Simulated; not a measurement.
**Predicting a coupling of CuAgO2 from a short series in isotropic strain**

How does one exchange coupling of CuAgO2 follow strain? One row of the series is withheld as a test of the fit.

Calculated with an electronic-structure code; PBEsol with U = 6 eV on Cu d; plane-wave spin-polarised DFT, collinear, PAW, exchange couplings from one run's states; PAW set soft_1.

In doubt: couplings from runs with rigid moments are approximate, which bears on exchange couplings and what follows from them.

### 1. Starting point

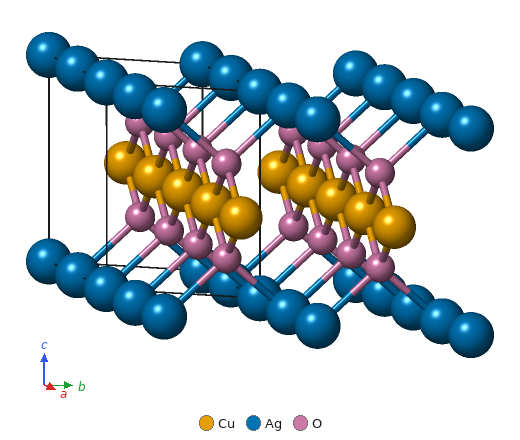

The starting structure, seen slightly off an axis (copper orange, silver blue, oxygen pink). 2×2×1 cells are drawn. Bonds to atoms that aren't drawn are left out. Some periodic images of atoms are drawn too.

Structure file:

```cif
data_structure
_symmetry_space_group_name_H-M 'P 1'
_symmetry_Int_Tables_number 1
_cell_length_a 5.6329
_cell_length_b 4.3796
_cell_length_c 5.4042
_cell_angle_alpha 90.000
_cell_angle_beta 90.000
_cell_angle_gamma 49.978
_cell_volume 102.10
loop_
_atom_site_label
_atom_site_type_symbol
_atom_site_fract_x
_atom_site_fract_y
_atom_site_fract_z
_atom_site_occupancy
Cu1 Cu 0.00000 0.50000 0.50000 1
Cu2 Cu 0.50000 0.50000 0.50000 1
Ag3 Ag 0.00000 0.00000 0.00000 1
Ag4 Ag 0.50000 0.00000 0.00000 1
O5 O 0.75000 0.50000 0.27085 1
O6 O 0.25000 0.50000 0.27085 1
O7 O 0.75000 0.50000 0.72915 1
O8 O 0.25000 0.50000 0.72915 1
```

### 2. The reference run

Contents of input.yaml:

```yaml
crystal:
  lattice:
    - [5.63288562, 0.0, 0.0]
    - [2.81644281, 3.35389257, 0.0]
    - [0.0, 0.0, 5.40417723]
  atoms:
    - { symbol: Cu, position: [0.0, 0.5, 0.5], spin: 0.4 }
    - { symbol: Cu, position: [0.5, 0.5, 0.5], spin: -0.4 }
    - { symbol: Ag, position: [0.0, 0.0, 0.0] }
    - { symbol: Ag, position: [0.5, 0.0, 0.0] }
    - { symbol: O, position: [0.75, 0.5, 0.27084978] }
    - { symbol: O, position: [0.25, 0.5, 0.27084978] }
    - { symbol: O, position: [0.75, 0.5, 0.72915022] }
    - { symbol: O, position: [0.25, 0.5, 0.72915022] }
magnetization:
  spin_polarized: true
kpoints:
  mp_grid: { grid: [8, 8, 5] }
  band_path:
    path:
      - [0.0, 0.0, 0.0]
      - [0.0, 0.5, 0.0]
      - [0.1474070833, 0.5737035416, 0.0]
      - [0.8525929167, 0.4262964584, 0.0]
      - [0.0, 0.0, 0.0]
      - [0.0, 0.0, 0.5]
      - [0.8525929167, 0.4262964584, 0.5]
    npoints: 11
hamiltonian:
  xc: pbesol
  hubbard:
    sites: [{ species: Cu, l: d, u_eff: 6.0, starting_ns: occupation_matrices }]
    projectors: ortho-atomic
  pseudopotentials: { kind: paw, paw: { folder: soft_1 }, xc_functional: pbe }
scf:
  occupations: { method: fermi_dirac, width: 0.05 }
  lower_state_search: "off"
output:
  write_bands: true
  eigenstates:
    nscf_kmesh: { grid: [8, 8, 5] }
    top_band: c100
    exchange_couplings: { magnetic: [{ species: Cu }], moments: rigid }
checkpoint:
  read: ground.run
```

On the command line:

```sh
$ dft run input.yaml --threads 4 --pin off --max-ram 8192MiB --backend cpu --events-out ev --progress --plain --runs-dir out
```

Numbers of over 12 decimals in the logs are rounded to 6 here.

The program printed:

```text
[...]
k-point 1 ↑: bands = [... 46 lower, 8.0877, 8.4576, 9.5173, 10.5487, 10.8888, 11.7537, 11.9207, 13.4551, ... 7 higher]
  k-point 2 ↑: bands = [... 46 lower, 8.4864, 9.0943, 9.4019, 10.0402, 10.1975, 11.4843, 12.9389, 14.0989, ... 7 higher]
  k-point 62 ↓: bands = [... 46 lower, 8.1664, 8.2395, 9.2434, 9.5924, 10.3784, 10.7492, 14.0350, 14.9331, ... 7 higher]
Occupation matrices written to <dir>
[key lines of the parts left out:]
SCF converged after 18 iterations
Magnetization: 0.0000 μB (50.0000 up, 50.0000 down)
Free energy (F): -30455.605023 eV
Fermi energy:    10.313401 eV
```

Run time: 76 s. Hardware: 4 threads of Arm Neoverse V1, shared host; peak memory 1.6 GiB.

The state is antiferromagnetic, the couplings are taken by the formula for rigid moments, and E = −Σ J_ij e_i·e_j over ordered pairs of unit vectors. The series follows the Cu–Cu pairs at 5.40 Å that are the strongest in this run. The other runs scale the cell and the atoms with it by 1 + ε, without relaxing, and converge the same order anew.

### 3. The series

| strain ε (%) | J (meV) | mean-field temperature (K) | largest moment (μB) | cheapest rotation on the mesh | gap |
| --- | --- | --- | --- | --- | --- |
| -4 | 2.818 | 102 | 0.31 | negative | none |
| -2 | 3.01 | 100 | 0.33 | negative | none |
| -1 | 3.077 | 98.5 | 0.34 | negative | none |
| 0 | 3.127 | 97.3 | 0.35 | negative | none |
| +1 | ? | ? | ? | ? | ? |
| +2 | 3.186 | 96.1 | 0.37 | negative | none |
| +4 | 3.197 | 93.8 | 0.38 | negative | none |

The cheapest rotation is the lowest energy of a small turn of the moments; a negative one marks a state that is not the lowest by its couplings. Wanted: J at strain ε = +1 %.

### 4. The fit

J is a net of several terms, and no law is assured; as a first guess try a power of the distance, |J| ∝ d^(−n), a straight line of ln|J| against ln(1 + ε): ln|J| = a + b ln(1 + ε), with n = −b.

| x = ln(1 + ε) | y = ln\|J\| | x − x̄ | y − ȳ | fit |
| --- | --- | --- | --- | --- |
| -0.04082 | 1.036 | -0.0388 | -0.0845 | 1.062 |
| -0.02020 | 1.102 | -0.0182 | -0.0186 | 1.093 |
| -0.01005 | 1.124 | -0.00804 | 0.00346 | 1.108 |
| 0 | 1.140 | 0.00201 | 0.0196 | 1.124 |
| 0.01980 | 1.159 | 0.0218 | 0.0383 | 1.154 |
| 0.03922 | 1.162 | 0.0412 | 0.0417 | 1.183 |

With x̄ = -0.002009 and ȳ = 1.120, least squares gives b = Σ(x − x̄)(y − ȳ)/Σ(x − x̄)² = 1.515 and a = ȳ − b x̄ = 1.124. At x = 0.009950 the line gives y = 1.139, so J = 3.12 meV.

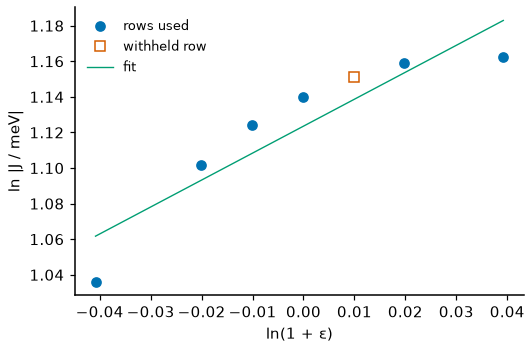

The straight-line fit, with the withheld run beside it.

### 5. Outcome

```yaml
j_predicted_by_the_fit: 3.12 meV
j_of_the_withheld_run: 3.16 meV
mean_field_temperature_of_the_withheld_run: 97.0 K
largest_moment_of_the_withheld_run: 0.361 μB
its_cheapest_rotation_and_gap: negative, none
```

In words: The fit predicts 3.12 meV, and the withheld run gave 3.16 meV: a miss of 1.3 %. The line holds the rows used within 3 % of J. The mean exponent is n = -1.5; between neighbouring rows it runs from -3.2 to -0.18. This coupling grows as the lattice expands, against what falling overlap alone would give. In 7 of the 7 runs the program gave no Tyablikov temperature (state not lowest). In every row the state is not the lowest by its own couplings, so another order may lie lower. Where the cheapest rotation is negative the state is not the lowest by its own couplings, or nearly so, and the mean-field temperature can be that of another order; the fit is made on J alone. At constrained moments the reference run gives 3.52 meV for these pairs.

To bear in mind: Computed site moments are counted inside spheres whose size follows the cell. Couplings at rigid moments can miss size and sign. Atoms were strained with the cell and not relaxed. Temperatures are mean-field values for classical spins, which lie above the model's own transition. Against total energies, these couplings put the other orders at 3.5 meV («ferro +», self-consistent 6.5), 5.4 meV («antiferro q=(0,1/2,0) +−», self-consistent 7.1), 20 meV («antiferro q=(0,1/2,1/2) +−», self-consistent 11) and 16 meV («antiferro q=(1/2,1/2,1/2) +−», self-consistent 13) a magnetic atom above «antiferro q=(1/2,1/2,0) +−» (free energies at a smearing of 0.05 eV; pairs out to 11.7 Å, the last 1 Å of which moves the sums by up to 0.21 meV; q in fractions of the reciprocal vectors of the smallest cell). The cell is a computed entry of a database, at its computed volume; whether it is the phase that this substance takes at low temperature was not checked, so the results belong to this structure alone. Left out of this account: 1 Monte Carlo run that failed a check (kept pairs that miss the full mean field or do not join the spins in all directions, a cold end out of equilibrium, or a doubtful anisotropy). The program's own search for lower states was off in the run that this rests on. This state has no gap, for one spin at least. Whether the real crystal is a metal was not checked: correlation or a distortion that this level or cell lacks can open a gap in such compounds, and a U can create order in a metal.

[Logs and program files are shortened in this print: banners, set-up blocks, solver, clock and traceback lines can be left out without a mark of their own.]

[Logs are printed without paths, hosts, clocks, repeated set-up lines and the standing remarks that a program may print on its own settings, such as how far it seeks lower states.]

[Hosts, paths, dates, database ids (printed as entryN), source tags and the programs' standing remarks are cut or masked in the printed files.]

[Where a cell is said to come from a database of computed structures, the database is the Materials Project.]
